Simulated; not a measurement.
**Si₂N (quartet): PBE, r2SCAN, PBE0, B3LYP, wB97M-V over vertical spin and charge gaps, cc-pVTZ**

How well do these functionals follow the top wave-function level for Si₂N (quartet) over vertical spin and charge gaps?

Program: an electronic-structure code, Gaussian basis. Level of theory: cc-pVTZ, all electrons in the functionals. These are calculated values, not measurements.

To be run: PBE, r2SCAN, PBE0, B3LYP, wB97M-V, at charge 0, quartet; charge 0, doublet; charge 0, sextet; charge 1, triplet; charge 1, quintet.

6 further runs of the same task are left out: 1 for a known fault of the program, 5 set aside as unsound or not needed.

## 1. What is computed

The geometry is a PBE0/def2-TZVP stationary point (not a proven minimum).

3 atoms, charge 0, spin multiplicity 4.

Atoms are counted from 1 here; the program's logs count them from 0.

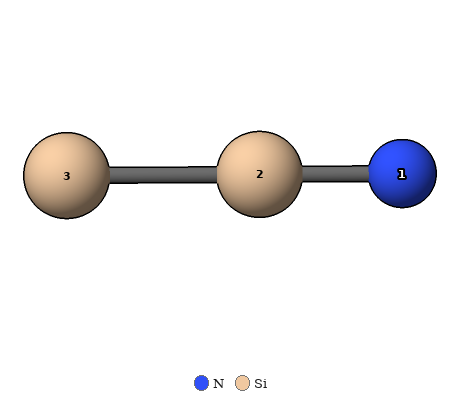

The geometry (nitrogen blue, silicon light orange); atoms are numbered from 1 in the order of the file.

No dispersion term is added; wB97M-V holds VV10 nonlocal correlation. B3LYP takes the VWN-RPA correlation.

The geometry shown and the zero of energy belong to the point charge 0, quartet. The yardstick, UCCSD(T), and other wave-function levels (R restricted, U unrestricted, valence and pair active spaces) come from earlier runs.

## 2. PBE, charge 0, quartet

Input file in.yaml:

```yaml
crystal:
  periodic: [false, false, false]
  atoms:
    - {symbol: N, position_ang: [0.000000, 0.000000, -1.854900]}
    - {symbol: Si, position_ang: [0.000000, 0.000000, -0.194400]}
    - {symbol: Si, position_ang: [0.000000, 0.000000, 2.049300]}
basis:
  gaussian: {orbitals: cc-pVTZ}
magnetization: {spin_polarized: true, initial_magnetization: 3}
hamiltonian: {xc: {name: PBE}}
output: {orbitals: {seedname: orbitals}}
```

On the command line:

```console
$ dft run in.yaml --threads 2 --pin off --events-out ev --progress --plain --max-ram 24576MiB --backend cuda --devices 0, --max-vram 18GiB
```

Standard output:

```text
Functional definition: PBE
  name "PBE"
  cite "Perdew, Burke & Ernzerhof, Phys. Rev. Lett. 77, 3865 (1996) doi:10.1103/PhysRevLett.77.3865"
  parent pbe
  parameter kappa = 0.804
  parameter beta = 0.06672455060314922
  exchange = pbe_x(kappa = kappa, mu = beta*pi^2/3)
  correlation = pbe_c(beta = beta)
725 factors; their error is unknown
mean field evaluation 1: about -17206.8379 eV, gradient 6.7e1 eV
mean field evaluation 2: about -16910.1357 eV, gradient 1.5e2 eV
mean field evaluation 4: about -17217.4589 eV, gradient 3.8e1 eV
mean field evaluation 8: about -17231.0512 eV, gradient 1.8e-1 eV
mean field evaluation 16: about -17231.0069 eV, gradient 4.3e-4 eV
mean field evaluation 32: about -17230.8974 eV, gradient 8.0e-1 eV
mean field evaluation 64: about -17231.0069 eV, gradient 7.5e-4 eV
mean field -17231.00689577 eV, -633.2278238237 hartree, gradient 4.8e-6 eV, S^2 3.766803; 8 other end points of the search recorded, 0 dependent functions left out
reference -17231.00692328 eV, -633.2278248347 hartree; 19, 16 occupied and 79, 82 virtual orbitals, 725 factors
Total energy: -17231.00692328 eV, -633.2278248347 hartree
```

Run time: 5.5 s. Hardware: 1 × H100 (card shared with other runs) with 2 threads of AMD EPYC 7R13, shared host; peak host memory 0.75 GiB.

From the report: ⟨S²⟩ of the determinant 3.767 (pure quartet: 3.75).

## 3. PBE, charge 0, doublet

in.yaml, as its differences from that of step 2:

```diff
@@ -8,3 +8,3 @@
   gaussian: {orbitals: cc-pVTZ}
-magnetization: {spin_polarized: true, initial_magnetization: 3}
+magnetization: {spin_polarized: true, initial_magnetization: 1}
 hamiltonian: {xc: {name: PBE}}
```

Launched as before.

Standard output, shortened:

```text
Functional definition: PBE
  name "PBE"
  cite "Perdew, Burke & Ernzerhof, Phys. Rev. Lett. 77, 3865 (1996) doi:10.1103/PhysRevLett.77.3865"
  parent pbe
[...]
725 factors; their error is unknown
[...]
mean field -17231.78198934 eV, -633.2563079870 hartree, gradient 4.5e-6 eV, S^2 0.812089; 13 other end points of the search recorded, 0 dependent functions left out
reference -17231.78201568 eV, -633.2563089549 hartree; 18, 17 occupied and 80, 81 virtual orbitals, 725 factors
Total energy: -17231.78201568 eV, -633.2563089549 hartree
```

It took 9.5 s on 1 × H100 (card shared with other runs) with 2 threads of AMD EPYC 7R13, shared host; peak host memory 0.75 GiB.

From the report: ⟨S²⟩ of the determinant 0.812 (pure doublet: 0.75).

From charge 0, quartet: -17.9 kcal/mol.

## 4. PBE, charge 0, sextet

in.yaml, as its differences from that of step 3:

```diff
@@ -8,3 +8,3 @@
   gaussian: {orbitals: cc-pVTZ}
-magnetization: {spin_polarized: true, initial_magnetization: 1}
+magnetization: {spin_polarized: true, initial_magnetization: 5}
 hamiltonian: {xc: {name: PBE}}
```

The command is unchanged.

Standard output, shortened:

```text
Functional definition: PBE
  name "PBE"
  cite "Perdew, Burke & Ernzerhof, Phys. Rev. Lett. 77, 3865 (1996) doi:10.1103/PhysRevLett.77.3865"
  parent pbe
[...]
725 factors; their error is unknown
[...]
mean field -17227.44374802 eV, -633.0968805588 hartree, gradient 4.6e-6 eV, S^2 8.755764; 16 other end points of the search recorded, 0 dependent functions left out
reference -17227.44377779 eV, -633.0968816531 hartree; 20, 15 occupied and 78, 83 virtual orbitals, 725 factors
Total energy: -17227.44377779 eV, -633.0968816531 hartree
```

Run time: 31 s. Hardware: 1 × H100 (card shared with other runs) with 2 threads of AMD EPYC 7R13, shared host; peak host memory 0.75 GiB.

From the report: ⟨S²⟩ of the determinant 8.756 (pure sextet: 8.75).

From charge 0, quartet: +82.2 kcal/mol.

## 5. PBE, charge 1, triplet

in.yaml, as its differences from that of step 4:

```diff
@@ -8,3 +8,4 @@
   gaussian: {orbitals: cc-pVTZ}
-magnetization: {spin_polarized: true, initial_magnetization: 5}
+total_charge: 1
+magnetization: {spin_polarized: true, initial_magnetization: 2}
 hamiltonian: {xc: {name: PBE}}
```

The command is unchanged.

Standard output, shortened:

```text
Functional definition: PBE
  name "PBE"
  cite "Perdew, Burke & Ernzerhof, Phys. Rev. Lett. 77, 3865 (1996) doi:10.1103/PhysRevLett.77.3865"
  parent pbe
[...]
725 factors; their error is unknown
[...]
mean field -17222.52089306 eV, -632.9159689760 hartree, gradient 1.3e-5 eV, S^2 2.043558; 13 other end points of the search recorded, 0 dependent functions left out
reference -17222.52092262 eV, -632.9159700624 hartree; 18, 16 occupied and 80, 82 virtual orbitals, 725 factors
Total energy: -17222.52092262 eV, -632.9159700624 hartree
```

Run time: 13 s. Hardware: 1 × H100 (card shared with other runs) with 2 threads of AMD EPYC 7R13, shared host; peak host memory 0.75 GiB.

From the report: ⟨S²⟩ of the determinant 2.044 (pure triplet: 2.00).

From charge 0, quartet: +195.7 kcal/mol.

## 6. PBE, charge 1, quintet

in.yaml, as its differences from that of step 5:

```diff
@@ -9,3 +9,3 @@
 total_charge: 1
-magnetization: {spin_polarized: true, initial_magnetization: 2}
+magnetization: {spin_polarized: true, initial_magnetization: 4}
 hamiltonian: {xc: {name: PBE}}
```

Launched as before.

Standard output:

```text
Functional definition: PBE
  name "PBE"
  cite "Perdew, Burke & Ernzerhof, Phys. Rev. Lett. 77, 3865 (1996) doi:10.1103/PhysRevLett.77.3865"
  parent pbe
  parameter kappa = 0.804
  parameter beta = 0.06672455060314922
  exchange = pbe_x(kappa = kappa, mu = beta*pi^2/3)
  correlation = pbe_c(beta = beta)
725 factors; their error is unknown
mean field evaluation 1: about -17195.9942 eV, gradient 6.6e1 eV
mean field evaluation 2: about -16893.9910 eV, gradient 1.4e2 eV
mean field evaluation 4: about -17212.6315 eV, gradient 3.0e1 eV
mean field evaluation 8: about -17221.4553 eV, gradient 4.4e-1 eV
mean field evaluation 16: about -17221.4122 eV, gradient 1.7e-3 eV
mean field evaluation 32: about -17221.3130 eV, gradient 5.1e-4 eV
mean field evaluation 64: about -17220.0436 eV, gradient 1.1e1 eV
mean field -17221.41219682 eV, -632.8752251407 hartree, gradient 8.4e-6 eV, S^2 6.014742; 7 other end points of the search recorded, 0 dependent functions left out
reference -17221.41222763 eV, -632.8752262729 hartree; 19, 15 occupied and 79, 83 virtual orbitals, 725 factors
Total energy: -17221.41222763 eV, -632.8752262729 hartree
```

Wall time 11 s (1 × H100 (card shared with other runs) with 2 threads of AMD EPYC 7R13, shared host); peak host memory 0.74 GiB.

From the report: ⟨S²⟩ of the determinant 6.015 (pure quintet: 6.00).

From charge 0, quartet: +221.3 kcal/mol.

## 7. r2SCAN, charge 0, quartet

in.yaml, as its differences from that of step 6:

```diff
@@ -8,5 +8,3 @@
   gaussian: {orbitals: cc-pVTZ}
-total_charge: 1
-magnetization: {spin_polarized: true, initial_magnetization: 4}
-hamiltonian: {xc: {name: PBE}}
-output: {orbitals: {seedname: orbitals}}
+magnetization: {spin_polarized: true, initial_magnetization: 3}
+hamiltonian: {xc: {name: r2SCAN}}
```

Same command.

Standard output, shortened:

```text
Functional definition: r2SCAN
  name "r2SCAN"
  cite "Furness, Kaplan, Ning, Perdew & Sun, J. Phys. Chem. Lett. 11, 8208 (2020) doi:10.1021/acs.jpclett.0c02405"
  cite "Furness, Kaplan, Ning, Perdew & Sun, J. Phys. Chem. Lett. 11, 9248 (2020) doi:10.1021/acs.jpclett.0c03077"
  parent r2scan
[...]
725 factors; their error is unknown
[...]
mean field -17238.39942970 eV, -633.4994944345 hartree, gradient 1.7e-5 eV, S^2 3.791617; 7 other end points of the search recorded, 0 dependent functions left out
reference -17238.39943988 eV, -633.4994948087 hartree; 19, 16 occupied and 79, 82 virtual orbitals, 725 factors
Total energy: -17238.39943988 eV, -633.4994948087 hartree
```

Wall time 7 s (1 × H100 (card shared with other runs) with 2 threads of AMD EPYC 7R13, shared host); peak host memory 0.77 GiB.

From the report: ⟨S²⟩ of the determinant 3.792 (pure quartet: 3.75).

## 8. r2SCAN, charge 0, doublet

in.yaml, as its differences from that of step 7:

```diff
@@ -8,3 +8,3 @@
   gaussian: {orbitals: cc-pVTZ}
-magnetization: {spin_polarized: true, initial_magnetization: 3}
+magnetization: {spin_polarized: true, initial_magnetization: 1}
 hamiltonian: {xc: {name: r2SCAN}}
```

The command is unchanged.

Standard output, shortened:

```text
Functional definition: r2SCAN
  name "r2SCAN"
  cite "Furness, Kaplan, Ning, Perdew & Sun, J. Phys. Chem. Lett. 11, 8208 (2020) doi:10.1021/acs.jpclett.0c02405"
  cite "Furness, Kaplan, Ning, Perdew & Sun, J. Phys. Chem. Lett. 11, 9248 (2020) doi:10.1021/acs.jpclett.0c03077"
  parent r2scan
[...]
725 factors; their error is unknown
[...]
mean field -17238.95133860 eV, -633.5197767128 hartree, gradient 4.3e-5 eV, S^2 1.286807; 13 other end points of the search recorded, 0 dependent functions left out
reference -17238.95134859 eV, -633.5197770797 hartree; 18, 17 occupied and 80, 81 virtual orbitals, 725 factors
Total energy: -17238.95134859 eV, -633.5197770797 hartree
```

Run time: 14 s. Hardware: 1 × H100 (card shared with other runs) with 2 threads of AMD EPYC 7R13, shared host; peak host memory 0.77 GiB.

From the report: ⟨S²⟩ of the determinant 1.287 (pure doublet: 0.75). The determinant is far from a pure spin state, so its energy mixes those of several spin states (harmless only where they are near-degenerate, as at dissociation).

From charge 0, quartet: -12.7 kcal/mol.

## 9. r2SCAN, charge 0, sextet

in.yaml, as its differences from that of step 8:

```diff
@@ -8,3 +8,4 @@
   gaussian: {orbitals: cc-pVTZ}
-magnetization: {spin_polarized: true, initial_magnetization: 1}
+magnetization: {spin_polarized: true, initial_magnetization: 5}
 hamiltonian: {xc: {name: r2SCAN}}
+output: {forces: true}
```

Same command.

Standard output, shortened:

```text
Functional definition: r2SCAN
  name "r2SCAN"
  cite "Furness, Kaplan, Ning, Perdew & Sun, J. Phys. Chem. Lett. 11, 8208 (2020) doi:10.1021/acs.jpclett.0c02405"
  cite "Furness, Kaplan, Ning, Perdew & Sun, J. Phys. Chem. Lett. 11, 9248 (2020) doi:10.1021/acs.jpclett.0c03077"
  parent r2scan
[...]
725 factors; their error is unknown
[...]
mean field -17234.80063775 eV, -633.3672412697 hartree, gradient 8.7e-6 eV, S^2 8.776740; 19 other end points of the search recorded, 0 dependent functions left out
[...]
reference -17234.80064826 eV, -633.3672416563 hartree; 20, 15 occupied and 78, 83 virtual orbitals, 725 factors
WARN: the results are in doubt because the forces break the atoms' symmetry
Total energy: -17234.80064826 eV, -633.3672416563 hartree
Atom 0 at     0.000000     0.000000    -1.854900 Å, force    -1.424627     0.000000    -2.351787 eV/Å
Atom 1 at     0.000000     0.000000    -0.194400 Å, force     2.478954    -0.000000     0.603708 eV/Å
Atom 2 at     0.000000     0.000000     2.049300 Å, force    -1.054327     0.000000     1.748080 eV/Å
Dipole moment:    -0.113583     0.000000     0.438971 e Å
In doubt: the forces break the atoms' symmetry
```

It took 21 s on 1 × H100 (card shared with other runs) with 2 threads of AMD EPYC 7R13, shared host; peak host memory 0.77 GiB.

From the report: ⟨S²⟩ of the determinant 8.777 (pure sextet: 8.75). The program marks this result as in doubt; its last lines say why.

From charge 0, quartet: +83.0 kcal/mol.

## 10. r2SCAN, charge 1, triplet

in.yaml, as its differences from that of step 9:

```diff
@@ -8,4 +8,4 @@
   gaussian: {orbitals: cc-pVTZ}
-magnetization: {spin_polarized: true, initial_magnetization: 5}
+total_charge: 1
+magnetization: {spin_polarized: true, initial_magnetization: 2}
 hamiltonian: {xc: {name: r2SCAN}}
-output: {forces: true}
```

Same command.

Standard output, shortened:

```text
Functional definition: r2SCAN
  name "r2SCAN"
  cite "Furness, Kaplan, Ning, Perdew & Sun, J. Phys. Chem. Lett. 11, 8208 (2020) doi:10.1021/acs.jpclett.0c02405"
  cite "Furness, Kaplan, Ning, Perdew & Sun, J. Phys. Chem. Lett. 11, 9248 (2020) doi:10.1021/acs.jpclett.0c03077"
  parent r2scan
[...]
725 factors; their error is unknown
[...]
mean field -17229.74829390 eV, -633.1815710579 hartree, gradient 1.2e-5 eV, S^2 2.239460; 13 other end points of the search recorded, 0 dependent functions left out
reference -17229.74830465 eV, -633.1815714531 hartree; 18, 16 occupied and 80, 82 virtual orbitals, 725 factors
Total energy: -17229.74830465 eV, -633.1815714531 hartree
```

It took 23 s on 1 × H100 (card shared with other runs) with 2 threads of AMD EPYC 7R13, shared host; peak host memory 0.77 GiB.

From the report: ⟨S²⟩ of the determinant 2.239 (pure triplet: 2.00).

From charge 0, quartet: +199.5 kcal/mol.

## 11. r2SCAN, charge 1, quintet

in.yaml, as its differences from that of step 10:

```diff
@@ -9,3 +9,4 @@
 total_charge: 1
-magnetization: {spin_polarized: true, initial_magnetization: 2}
+magnetization: {spin_polarized: true, initial_magnetization: 4}
 hamiltonian: {xc: {name: r2SCAN}}
+output: {forces: true}
```

Launched as before.

Standard output, shortened:

```text
Functional definition: r2SCAN
  name "r2SCAN"
  cite "Furness, Kaplan, Ning, Perdew & Sun, J. Phys. Chem. Lett. 11, 8208 (2020) doi:10.1021/acs.jpclett.0c02405"
  cite "Furness, Kaplan, Ning, Perdew & Sun, J. Phys. Chem. Lett. 11, 9248 (2020) doi:10.1021/acs.jpclett.0c03077"
  parent r2scan
[...]
725 factors; their error is unknown
[...]
mean field -17228.75621444 eV, -633.1451128101 hartree, gradient 6.5e-6 eV, S^2 6.046955; 4 other end points of the search recorded, 0 dependent functions left out
[...]
reference -17228.75622561 eV, -633.1451132207 hartree; 19, 15 occupied and 79, 83 virtual orbitals, 725 factors
Total energy: -17228.75622561 eV, -633.1451132207 hartree
Atom 0 at     0.000000     0.000000    -1.854900 Å, force     0.000000    -0.000000    -5.246581 eV/Å
Atom 1 at     0.000000     0.000000    -0.194400 Å, force    -0.000000     0.000000     4.992140 eV/Å
Atom 2 at     0.000000     0.000000     2.049300 Å, force     0.000000    -0.000000     0.254441 eV/Å
Dipole moment:    -0.000000     0.000000     0.250216 e Å
```

Wall time 12 s (1 × H100 (card shared with other runs) with 2 threads of AMD EPYC 7R13, shared host); peak host memory 0.77 GiB.

From the report: ⟨S²⟩ of the determinant 6.047 (pure quintet: 6.00).

From charge 0, quartet: +222.4 kcal/mol.

## 12. PBE0, charge 0, quartet

in.yaml, as its differences from that of step 11:

```diff
@@ -8,5 +8,4 @@
   gaussian: {orbitals: cc-pVTZ}
-total_charge: 1
-magnetization: {spin_polarized: true, initial_magnetization: 4}
-hamiltonian: {xc: {name: r2SCAN}}
-output: {forces: true}
+magnetization: {spin_polarized: true, initial_magnetization: 3}
+hamiltonian: {xc: {name: PBE0}}
+output: {orbitals: {seedname: orbitals}}
```

Same command.

Standard output:

```text
Functional definition: PBE0
  name "PBE0"
  cite "Adamo & Barone, J. Chem. Phys. 110, 6158 (1999) doi:10.1063/1.478522"
  cite "Perdew, Burke & Ernzerhof, Phys. Rev. Lett. 77, 3865 (1996) doi:10.1103/PhysRevLett.77.3865"
  parent pbe
  parameter a = 0.25
  parameter kappa = 0.804
  parameter beta = 0.06672455060314922
  exchange = (1 - a)*pbe_x(kappa = kappa, mu = beta*pi^2/3) + a*exact_x
  correlation = pbe_c(beta = beta)
746 factors; their error is unknown
mean field evaluation 1: about -17214.0052 eV, gradient 5.6e1 eV
mean field evaluation 2: about -16999.5834 eV, gradient 1.3e2 eV
mean field evaluation 4: about -17226.3628 eV, gradient 2.5e1 eV
mean field evaluation 8: about -17231.6203 eV, gradient 7.4e-1 eV
mean field evaluation 16: about -17231.6981 eV, gradient 2.3e-3 eV
mean field evaluation 32: about -17232.1503 eV, gradient 2.2e-5 eV
mean field -17232.15027148 eV, -633.2698421059 hartree, gradient 2.0e-5 eV, S^2 3.786355; 4 other end points of the search recorded, 0 dependent functions left out
reference -17232.15029202 eV, -633.2698428607 hartree; 19, 16 occupied and 79, 82 virtual orbitals, 746 factors
Total energy: -17232.15029202 eV, -633.2698428607 hartree
```

It took 9.5 s on 1 × H100 (card shared with other runs) with 2 threads of AMD EPYC 7R13, shared host; peak host memory 0.76 GiB.

From the report: ⟨S²⟩ of the determinant 3.786 (pure quartet: 3.75).

## 13. PBE0, charge 0, doublet

in.yaml, as its differences from that of step 12:

```diff
@@ -8,3 +8,3 @@
   gaussian: {orbitals: cc-pVTZ}
-magnetization: {spin_polarized: true, initial_magnetization: 3}
+magnetization: {spin_polarized: true, initial_magnetization: 1}
 hamiltonian: {xc: {name: PBE0}}
```

Launched as before.

Standard output, shortened:

```text
Functional definition: PBE0
  name "PBE0"
  cite "Adamo & Barone, J. Chem. Phys. 110, 6158 (1999) doi:10.1063/1.478522"
  cite "Perdew, Burke & Ernzerhof, Phys. Rev. Lett. 77, 3865 (1996) doi:10.1103/PhysRevLett.77.3865"
  parent pbe
[...]
746 factors; their error is unknown
[...]
mean field -17232.61386909 eV, -633.2868790040 hartree, gradient 1.2e-5 eV, S^2 1.331964; 11 other end points of the search recorded, 0 dependent functions left out
reference -17232.61388909 eV, -633.2868797387 hartree; 18, 17 occupied and 80, 81 virtual orbitals, 746 factors
Total energy: -17232.61388909 eV, -633.2868797387 hartree
```

Run time: 15 s. Hardware: 1 × H100 (card shared with other runs) with 2 threads of AMD EPYC 7R13, shared host; peak host memory 0.76 GiB.

From the report: ⟨S²⟩ of the determinant 1.332 (pure doublet: 0.75). The determinant is far from a pure spin state, so its energy mixes those of several spin states (harmless only where they are near-degenerate, as at dissociation).

From charge 0, quartet: -10.7 kcal/mol.

## 14. PBE0, charge 0, sextet

in.yaml, as its differences from that of step 13:

```diff
@@ -8,4 +8,4 @@
   gaussian: {orbitals: cc-pVTZ}
-magnetization: {spin_polarized: true, initial_magnetization: 1}
+magnetization: {spin_polarized: true, initial_magnetization: 5}
 hamiltonian: {xc: {name: PBE0}}
-output: {orbitals: {seedname: orbitals}}
+output: {forces: true, orbitals: {seedname: orbitals}}
```

The command is unchanged.

Standard output, shortened:

```text
Functional definition: PBE0
  name "PBE0"
  cite "Adamo & Barone, J. Chem. Phys. 110, 6158 (1999) doi:10.1063/1.478522"
  cite "Perdew, Burke & Ernzerhof, Phys. Rev. Lett. 77, 3865 (1996) doi:10.1103/PhysRevLett.77.3865"
  parent pbe
[...]
746 factors; their error is unknown
[...]
mean field -17228.54769513 eV, -633.1374498670 hartree, gradient 3.1e-7 eV, S^2 8.757701; 14 other end points of the search recorded, 0 dependent functions left out
[...]
reference -17228.54771836 eV, -633.1374507206 hartree; 20, 15 occupied and 78, 83 virtual orbitals, 746 factors
WARN: the results are in doubt because the forces break the atoms' symmetry
Total energy: -17228.54771836 eV, -633.1374507206 hartree
Atom 0 at     0.000000     0.000000    -1.854900 Å, force    -0.581395     0.233247    -6.505541 eV/Å
Atom 1 at     0.000000     0.000000    -0.194400 Å, force     1.011669    -0.405867     5.003766 eV/Å
Atom 2 at     0.000000     0.000000     2.049300 Å, force    -0.430274     0.172620     1.501775 eV/Å
Dipole moment:    -0.033445     0.013417    -0.082581 e Å
In doubt: the forces break the atoms' symmetry
```

Wall time 19 s (1 × H100 (card shared with other runs) with 2 threads of AMD EPYC 7R13, shared host); peak host memory 0.77 GiB.

From the report: ⟨S²⟩ of the determinant 8.758 (pure sextet: 8.75). The program marks this result as in doubt; its last lines say why.

From charge 0, quartet: +83.1 kcal/mol.

## 15. PBE0, charge 1, triplet

in.yaml, as its differences from that of step 14:

```diff
@@ -8,4 +8,5 @@
   gaussian: {orbitals: cc-pVTZ}
-magnetization: {spin_polarized: true, initial_magnetization: 5}
+total_charge: 1
+magnetization: {spin_polarized: true, initial_magnetization: 2}
 hamiltonian: {xc: {name: PBE0}}
-output: {forces: true, orbitals: {seedname: orbitals}}
+output: {orbitals: {seedname: orbitals}}
```

Same command.

Standard output, shortened:

```text
Functional definition: PBE0
  name "PBE0"
  cite "Adamo & Barone, J. Chem. Phys. 110, 6158 (1999) doi:10.1063/1.478522"
  cite "Perdew, Burke & Ernzerhof, Phys. Rev. Lett. 77, 3865 (1996) doi:10.1103/PhysRevLett.77.3865"
  parent pbe
[...]
746 factors; their error is unknown
[...]
mean field -17223.54726053 eV, -632.9536872849 hartree, gradient 2.3e-5 eV, S^2 2.263180; 8 other end points of the search recorded, 0 dependent functions left out
reference -17223.54728271 eV, -632.9536881001 hartree; 18, 16 occupied and 80, 82 virtual orbitals, 746 factors
Total energy: -17223.54728271 eV, -632.9536881001 hartree
```

Wall time 17 s (1 × H100 (card shared with other runs) with 2 threads of AMD EPYC 7R13, shared host); peak host memory 0.76 GiB.

From the report: ⟨S²⟩ of the determinant 2.263 (pure triplet: 2.00).

From charge 0, quartet: +198.4 kcal/mol.

(Part 1 of 2 ends here.)
